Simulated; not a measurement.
# BaTiO3: single-point calculation

The run: single-point calculation of BaTiO3 (Amm2, 5 atoms in the cell). Method and program: DFT PBE, scalar-relativistic, plane waves, PAW, spin-polarised.

The structure derives from an entry of the Crystallography Open Database. Figures and captions count atoms from 1; the log counts them from 0 in places.

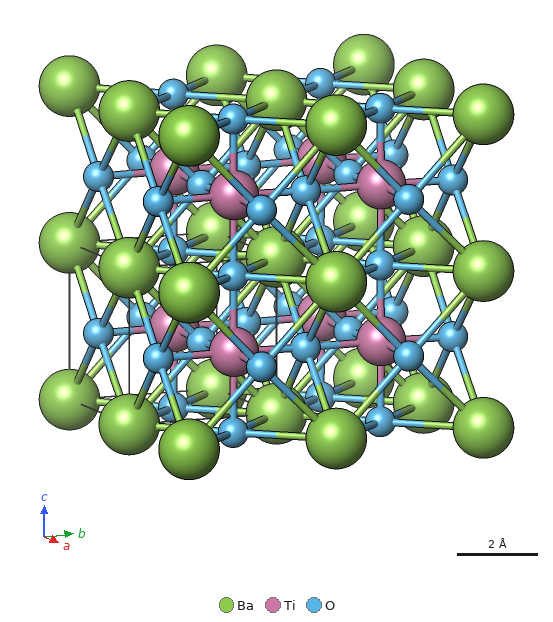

Fig. 1: The structure (ball-and-stick view of the cell of the calculation, repeated 2 × 2 × 2, seen slightly off an axis). An atom can appear more than once, as a periodic image.

## Input file
```yaml
crystal:
  lattice:
    - [3.9841, 0.0, 0.0]
    - [0.0, 2.83705, 2.8458]
    - [0.0, -2.83705, 2.8458]
  atoms:
    - { symbol: Ba, position: [0.0, 0.0, 0.0] }
    - { symbol: Ti, position: [0.5, 0.5079, 0.5079], spin: 1.0 }
    - { symbol: O, position: [0.0, 0.4921, 0.4921] }
    - { symbol: O, position: [0.5, 0.50251, 0.99371] }
    - { symbol: O, position: [0.5, 0.99371, 0.50251] }
basis:
  ecutwfc: 420
kpoints:
  mp_grid: { grid: [4, 4, 4] }
hamiltonian:
  xc: pbe
scf:
  occupations: { method: gaussian, width: 0.1 }
  lower_state_search: "off"
output:
  forces: true
  stress: true
  eigenvalues: true
  populations: true
magnetization:
  spin_polarized: true
```

Machine: 2 threads of Arm Neoverse V2, 24 GiB of memory available, shared host.

Run as:
```bash
dft run input.yaml --threads 2 --pin off --max-ram 5120MiB --backend cpu --events-out ev --progress --plain --runs-dir out
```

## The program's output
```
Engine: dft, aarch64-unknown-linux-gnu
Pseudopotentials: kind: paw
Pseudopotential: Ba, paw, valence charge 10, recommended cutoff 420 eV (normal), Ba.paw
Pseudopotential: Ti, paw, valence charge 12, recommended cutoff 420 eV (normal), Ti.paw
Pseudopotential: O, paw, valence charge 6, recommended cutoff 420 eV (normal), O.paw
Functional definition: PBE
  parameter kappa = 0.804
  parameter beta = 0.06672455060314922
  exchange = pbe_x(kappa = kappa, mu = beta*pi^2/3)
  correlation = pbe_c(beta = beta)
Crystal: 5 atoms, lattice volume = 64.333 Å³
Basis set: ecut = 420 eV, 1249 PW (Γ), exchange–correlation on 54×54×54 points (8 copies of the dense FFT grid, shifted against one another)
Bands: 26, of which v1, the nominal top of the filled ones, is band 20 counted from 1 (19 counted from 0)
Symmetry: 4 space group operations
Space group: Amm2 (ITA 38), of the structure as read, at distance tolerance 4.0e-5 Å
Magnetic group: BNS 38.187 (UNI 285), of the structure as read, at distance tolerance 4.0e-5 Å
k-points: 21 of 64 (time reversal used)
Non-local potential: Ba, projectors of the file, l = 0: 3, l = 1: 2, l = 2: 2, l = 3: 2
Non-local potential: Ti, projectors of the file, l = 0: 3, l = 1: 2, l = 2: 3, l = 3: 1
Non-local potential: O, projectors of the file, l = 0: 2, l = 1: 2, l = 2: 1
PAW form: soft (Blöchl's): semilocal exchange-correlation on the pseudo side does not see the compensation charge
PAW one-centre angular grid: Ba, 194 points (default); XC on 64 Gauss nodes
PAW one-centre angular grid: Ti, 590 points (default); XC on 64 Gauss nodes
PAW one-centre angular grid: O, 110 points (default); XC on 64 Gauss nodes
Initial density: superposition of atomic densities (chi_scale 0.1, normalization cell, long waves kept (reshape's long-wave potential 0.00 eV rms))
Starting moments: Σ|m| = 1 μB on 1 of 5 sites
Initial wavefunctions: pseudopotential atomic-orbital guess
Functional: x = pbe(κ = 0.804, μ = 0.2195149727645171), c = pbe(β = 0.06672455060314922)
SCF iter   1: F=—  HF=-10159.735512 eV  |F-HF|=—  |Δ(HF+E_count)|=         —  Δρ=4.92e-2 (↑4.92e-2 ↓2.91e-2)  dr2=1.95e0  dr2_m=5.87e-1  M=0.000 μB ∫|m|=0.220 μB  β_m=0.30  ethr=3.10e-3  ⟨swp⟩=6.8  Hψ=5651  notcnv=0
preconditioner: auto → Resta (q_TF=auto, 2.521 Å⁻¹)  ε∞=5.6  [insulator: Δε(μ)=2.048 eV  Ē_g=11.882 eV  σ=0.100 eV  W_gap=1.00  n_scr=18 (ndim 8)  ℏωp=25.4 eV  f_vac=0.000  D(μ)=0.00/eV (n_scr^D=0)  ε∞_Penn≈5.6]
spin=Collinear: Resta preconditioning applied to the charge; magnetization (m = ρ↑ − ρ↓) channel mixes plain (no charge-response kernel on spin).
SCF iter   2: F=—  HF=-10159.585130 eV  |F-HF|=—  |Δ(HF+E_count)|=   1.50e-1  Δρ=3.22e-2 (↑3.22e-2 ↓2.38e-2)  dr2=8.63e-1  dr2_m=3.00e-1  M=0.000 μB ∫|m|=0.195 μB  β_m=0.30  ethr=3.10e-3  ⟨swp⟩=2.1  Hψ=1612  notcnv=0  defer=75
SCF iter   3: F=—  HF=-10159.504738 eV  |F-HF|=—  |Δ(HF+E_count)|=   8.04e-2  Δρ=2.01e-2 (↑1.39e-2 ↓2.01e-2)  dr2=9.86e-2  dr2_m=1.52e-1  M=0.000 μB ∫|m|=0.177 μB  β_m=0.30  ethr=2.16e-3  ⟨swp⟩=3.0  Hψ=2042  notcnv=0  defer=76
SCF iter   4: F=—  HF=-10159.522523 eV  |F-HF|=—  |Δ(HF+E_count)|=   1.78e-2  Δρ=1.25e-2 (↑1.25e-2 ↓1.24e-2)  dr2=2.45e-2  dr2_m=8.48e-2  M=0.000 μB ∫|m|=0.136 μB  β_m=0.30  ethr=2.47e-4  ⟨swp⟩=2.0  Hψ=1956  notcnv=0  defer=77
SCF iter   5: F=—  HF=-10159.537957 eV  |F-HF|=—  |Δ(HF+E_count)|=   1.54e-2  Δρ=1.08e-2 (↑7.01e-3 ↓1.08e-2)  dr2=1.73e-2  dr2_m=4.56e-2  M=0.000 μB ∫|m|=0.113 μB  β_m=0.30  ethr=6.13e-5  ⟨swp⟩=2.1  Hψ=1758  notcnv=0  defer=76
SCF iter   6: F=—  HF=-10159.543392 eV  |F-HF|=—  |Δ(HF+E_count)|=   5.43e-3  Δρ=6.88e-3 (↑6.88e-3 ↓6.45e-3)  dr2=6.94e-4  dr2_m=2.58e-2  M=0.000 μB ∫|m|=0.088 μB  β_m=0.30  ethr=4.32e-5  ⟨swp⟩=2.1  Hψ=1849  notcnv=0  defer=71
SCF iter   7: F=—  HF=-10159.548082 eV  |F-HF|=—  |Δ(HF+E_count)|=   4.69e-3  Δρ=5.23e-3 (↑4.64e-3 ↓5.23e-3)  dr2=3.63e-4  dr2_m=1.43e-2  M=0.000 μB ∫|m|=0.071 μB  β_m=0.30  ethr=1.74e-6  ⟨swp⟩=2.2  Hψ=1972  notcnv=0  defer=71
Mixer restart at iter 7: flushing history
spin-set hold released at iteration 7 (site moments contracting): the magnetisation degrees of freedom join the quasi-Newton model from the next iteration; the mixer history was flushed
SCF iter   8: F=—  HF=-10159.550196 eV  |F-HF|=—  |Δ(HF+E_count)|=   2.11e-3  Δρ=3.72e-3 (↑3.71e-3 ↓3.72e-3)  dr2=1.12e-5  dr2_m=8.13e-3  M=0.000 μB ∫|m|=0.057 μB  β_m=0.65  ethr=9.08e-7  ⟨swp⟩=1.5  Hψ=1416  notcnv=0  defer=71
SCF iter   9: F=—  HF=-10159.553739 eV  |F-HF|=—  |Δ(HF+E_count)|=   3.54e-3  Δρ=1.55e-3 (↑6.56e-4 ↓1.55e-3)  dr2=3.22e-3  dr2_m=1.22e-4  M=0.000 μB ∫|m|=0.013 μB  β_m=0.51  ethr=2.79e-8  ⟨swp⟩=3.2  Hψ=2602  notcnv=0  defer=71
SCF iter  10: F=—  HF=-10159.553212 eV  |F-HF|=—  |Δ(HF+E_count)|=   5.27e-4  Δρ=3.42e-4 (↑3.42e-4 ↓3.14e-4)  dr2=1.62e-6  dr2_m=6.31e-5  M=0.000 μB ∫|m|=0.009 μB  β_m=0.76  ethr=2.79e-8  ⟨swp⟩=3.0  Hψ=2459  notcnv=0  defer=71
SCF iter  11: F=—  HF=-10159.554218 eV  |F-HF|=—  |Δ(HF+E_count)|=   1.01e-3  Δρ=1.19e-4 (↑8.41e-5 ↓1.19e-4)  dr2=6.85e-7  dr2_m=5.92e-6  M=0.000 μB ∫|m|=0.003 μB  β_m=0.88  ethr=4.04e-9  ⟨swp⟩=2.8  Hψ=2213  notcnv=0  defer=71
SCF iter  12: F=—  HF=-10159.554222 eV  |F-HF|=—  |Δ(HF+E_count)|=   3.95e-6  Δρ=1.52e-5 (↑1.52e-5 ↓4.82e-6)  dr2=1.58e-7  dr2_m=1.96e-8  M=0.000 μB ∫|m|=0.000 μB  β_m=0.81  ethr=1.71e-9  ⟨swp⟩=2.6  Hψ=1990  notcnv=0  defer=71
iter 13 did not close the SCF: its close was put off for a magnetic moment that had not settled (scf_convergence_deferred on its scf_iter line)
SCF iter  13: F=-10159.554222 eV  HF=-10159.554222 eV  |F-HF|=2.13e-9  |Δ(HF+E_count)|=   2.96e-8  Δρ=2.80e-6 (↑1.82e-6 ↓2.80e-6)  dr2=1.65e-9  dr2_m=2.60e-9  M=0.000 μB ∫|m|=0.000 μB  β_m=0.86  ethr=2.50e-10  ⟨swp⟩=11.0  Hψ=5685  notcnv=0
iter 14 did not close the SCF: its close was put off for a magnetic moment that had not settled (scf_convergence_deferred on its scf_iter line)
SCF iter  14: F=-10159.554222 eV  HF=-10159.554222 eV  |F-HF|=9.70e-10  |Δ(HF+E_count)|=   3.62e-9  Δρ=8.30e-7 (↑8.30e-7 ↓8.19e-7)  dr2=1.25e-9  dr2_m=9.19e-11  M=0.000 μB ∫|m|=0.000 μB  β_m=0.83  ethr=4.13e-12  ⟨swp⟩=1.0  Hψ=3121  notcnv=0
SCF iter  15: F=-10159.554222 eV  HF=-10159.554222 eV  |F-HF|=4.86e-10  |Δ(HF+E_count)|=  2.36e-11  Δρ=5.31e-7 (↑5.16e-7 ↓5.31e-7)  dr2=5.68e-10  dr2_m=9.72e-12  M=0.000 μB ∫|m|=0.000 μB  ethr=3.13e-12  ⟨swp⟩=1.0  Hψ=2895  notcnv=0
WARN: the starting moments were not kept: the SCF closed with an absolute magnetisation of 2.5e-6 μB, where they sum to 1 μB in size (1 site). That is at most 0.1 of that sum. Measured as dr2_m measures the in/out step, that magnetisation stands 8.1e-13 eV from none, at or under the dr2_threshold of 1.0e-7 eV: it is no larger than a step whose dr2_m would equal this threshold. The system may hold no moment; this SCF shows only that its start led to no more than that. To try another start: raise the starting moments (crystal.atoms[].spin, magnetization.per_species, magnetization.initial_magnetization, or on a non-collinear deck that types none of these the spinor_matrix: blocks that start its atoms; where the total moment is fixed, keep their sum and leave initial_magnetization as it is; typed ones take the place of any that the run laid by itself, positive ones on a crystal's lanthanoids without a Hubbard term where scf.initial_density.shell_occupations: [] is typed) or, if the notice of its spin-set hold's release reads "site moments contracting" or "site moments show no strong build", lengthen the hold (scf.mixing.spin_hold: { on: { confirm: 4 } }). Each may lead to a state that holds a moment. A second SCF, from the converged charge density, with the starting moments and any scf.initial_density.shell_occupations laid on it anew, would have followed, and was not run: the deck does not ask for one (magnetization.retry_lost_moments is false, the default). To let it run, set magnetization.retry_lost_moments: true and run the deck again, where that key's refused combinations let it; where memory then withholds it, that run's warning says so.
SCF 1 converged in 15 iterations: F = -10159.554222 eV  dr2 = 5.68e-10
  greatest PAW one-centre occupation: 0.999 electrons in one spin orbital (limit 2), on the Ti atom at site 1 (counted from 0), in its partial waves of l = 0
```

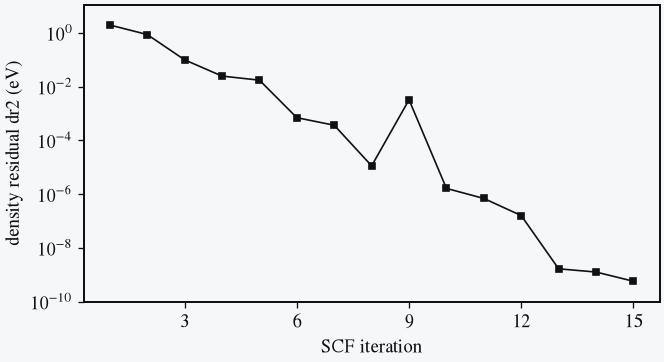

Fig. 2: Convergence of the self-consistent field: density residual dr2 against the SCF iteration. The residual comes down, with one marked jump up, by a factor of about 300, at step 9.

```
SCF converged after 15 iterations
Magnetization: 0.0000 μB (20.0000 up, 20.0000 down)
Absolute magnetization: 0.0000 μB (∫|ρ↑−ρ↓|, with the PAW one-centre terms)
Spin contamination: 0.0000 ħ² per cell (⟨S²⟩ above its minimum at these occupations)
Per-site moments (μB) at R_I (Å): [(1.5395882285966515e-8, 1.1553449985), (-5.355123753057027e-7, 0.8052931492784361), (1.0303986612875215e-7, 0.8225574902691973), (1.064573677723433e-9, 0.8052931492784361), (1.0645736206277753e-9, 0.8052931492784361)]
Free energy (F): -10159.554222 eV
Harris-Foulkes:  -10159.554222 eV  (|F-HF|=4.86e-10)
Internal energy: -10159.554222 eV  (E = F + TS)
E sigma→0 (E₀):  -10159.554222 eV
Fermi energy:    11.184915 eV
--- Per-component energies (eV) ---
  E_band       = -141.961060
  E_kinetic    = 969.827465
  E_local      = -2100.516530  (includes V_loc(G=0)·N_el)
  E_nonlocal   = 203.441375
  E_hartree    = 820.102069
  E_xc         = -491.467839
  E_vxc        = -546.140017  (∫ρ·V_xc dr)
  E_paw        = -6744.440994  (= ΣΔE_a)
  E_vpaw       = -308.784717  (= ΣTr[D̂ρ^β])
  E_aug_tail   = 0.007410  (compensation charges beyond the density's cutoff)
  E_ewald      = -2816.507178
  E_smearing   = -0.000000  (= −TS)
  E_closure    = -0.000000  (closes the sum)
  Σ components = -10159.554222   (vs F -10159.554222, Δ=0.00e0)
--- Forces (eV/Å), atoms counted from 1 ---
  atom   1  Ba    -0.00000000     0.00000000     0.09134314
  atom   2  Ti    -0.00000000     0.00000000     0.27846944
  atom   3  O     -0.00000000     0.00000000     0.05771804
  atom   4  O     -0.00000000     0.02066359    -0.21376536
  atom   5  O     -0.00000000    -0.02066359    -0.21376536
  max |Σ_I F_I| component: 8.78e-8 eV/Å
--- Stress (GPa, compression-positive) ---
        2.608371       0.000000       0.000000
        0.000000       1.981554      -0.000000
        0.000000      -0.000000       1.266512
  P = ⅓ Tr σ = 1.9521 GPa (19.521 kbar)
--- Band table (eV; the first three rows and the last of 42) ---
  k-point 0 ↑: bands = ["-46.2773", "-22.5040", "-22.5014", "-22.4982", "-14.3874", "-6.5751", "-5.9127", "-5.8968", "0.4077", "0.4156", "0.4376", "7.9919", "8.0007", "8.0067", "9.0967", "9.1396", "9.1517", "10.0575", "10.0932", "10.1239", "12.1042", "12.1304", "12.2066", "14.2408", "14.2921", "15.3804"]
  k-point 1 ↑: bands = ["-46.2769", "-22.5274", "-22.5016", "-22.4972", "-14.3294", "-6.6522", "-5.8946", "-5.8034", "0.4917", "0.5189", "0.6240", "7.1460", "7.8089", "7.8325", "8.6056", "8.6897", "8.8064", "9.0608", "9.7637", "9.8088", "12.2102", "13.0241", "13.0494", "14.2795", "15.4411", "16.3401"]
  k-point 2 ↑: bands = ["-46.2765", "-22.5517", "-22.5007", "-22.4962", "-14.2698", "-6.8060", "-5.8781", "-5.6059", "0.5763", "0.6044", "0.8320", "6.3357", "7.5282", "7.5612", "8.2872", "8.3758", "8.4658", "8.5685", "9.5359", "9.5775", "12.2713", "13.7798", "13.7916", "14.2790", "16.2303", "17.3963"]
  k-point 20 ↓: bands = ["-46.2748", "-22.5470", "-22.5467", "-22.5446", "-14.1244", "-5.6766", "-5.6754", "-5.6675", "-0.3147", "-0.2815", "-0.2766", "5.8330", "6.4637", "6.5017", "7.8974", "7.9014", "7.9559", "10.2301", "10.2616", "10.2620", "14.4495", "14.4590", "14.4775", "17.0510", "17.0543", "17.0633"]
--- Löwdin populations: 5 sites ---
  site symbol       q [e]    m [muB]
     0     Ba      8.2267     0.0000
     1     Ti     10.7820    -0.0000
     2      O      6.8733     0.0000
     3      O      6.8806     0.0000
     4      O      6.8806     0.0000
  spilling = 0.008920 (of n_electrons = 40.000000)
```

## File populations.tsv
```
# site	symbol	l	j	q_up	q_dn
# orbitals = lowdin
# n_electrons = 40.000000
# spilling = 0.008920
0	Ba	0_5S	-	0.961845	0.961845
0	Ba	0_6S	-	0.177007	0.177007
0	Ba	1_5P	-	2.974522	2.974522
1	Ti	0_3S	-	0.955085	0.955085
1	Ti	0_4S	-	0.249679	0.249679
1	Ti	1_3P	-	2.993825	2.993825
1	Ti	2_3D	-	1.192434	1.192435
2	O	0_2S	-	0.898494	0.898494
2	O	1_2P	-	2.538132	2.538132
3	O	0_2S	-	0.899874	0.899874
3	O	1_2P	-	2.540416	2.540415
4	O	0_2S	-	0.899874	0.899874
4	O	1_2P	-	2.540416	2.540415
```

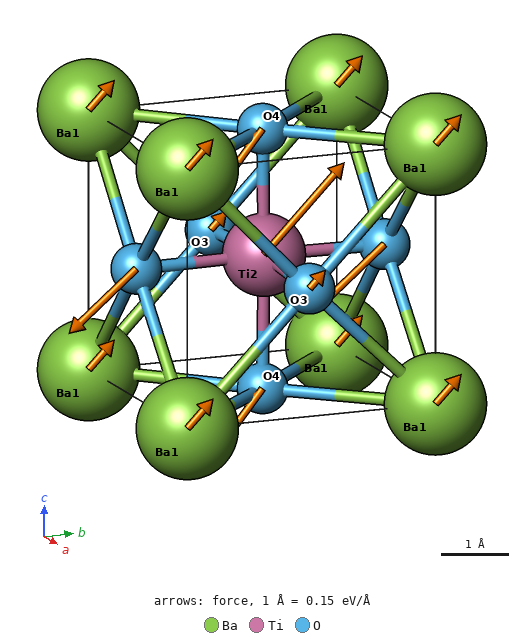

Fig. 3: Forces on the atoms as orange arrows (ball-and-stick view of the cell of the calculation, seen slightly off an axis; atoms are numbered from 1 in the order of the input). The largest act on Ti2 (0.28 eV/Å); O4, O5 (0.21 eV/Å); Ba1 (0.09 eV/Å). The geometry is not a stationary point of this energy.

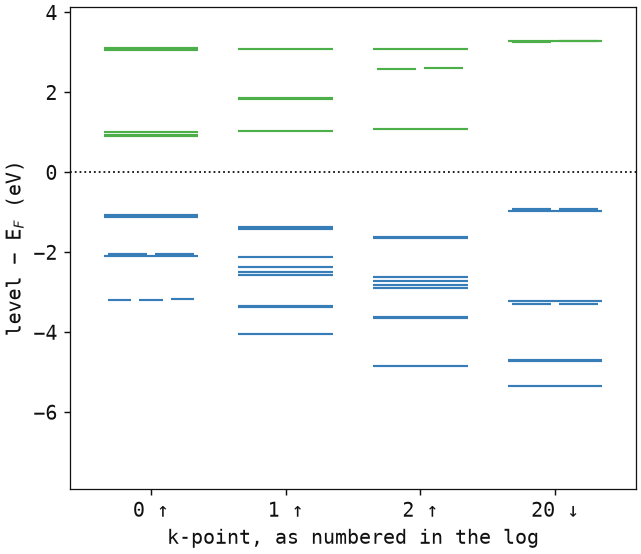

Fig. 4: Kohn–Sham levels near the Fermi level (dotted) at the few k-points that the log prints; levels within 0.02 eV of each other stand side by side. Among these points the highest filled and lowest empty levels are 1.84 eV apart, which is the gap on the mesh.

## Summary

| quantity | value |
| --- | --- |
| outcome | converged |
| space group (tolerance 0.01 Å) | Amm2 (38) |
| electrons treated | 40 |
| free energy | −10159.5542 eV |
| Fermi energy | 11.185 eV |
| gap on the k-point mesh | 1.84 eV |
| net moment of the cell | 0.00 μB |
| integrated absolute moment | 0.00 μB |
| pressure | 1.95 GPa |
| largest force (length of the vector) | 0.278 eV/Å |
| wall time | 7.6 s (CPU time 15 s) |
| peak memory | 0.39 GiB |

## Notes

Warnings of the run: some starting moments were not kept.
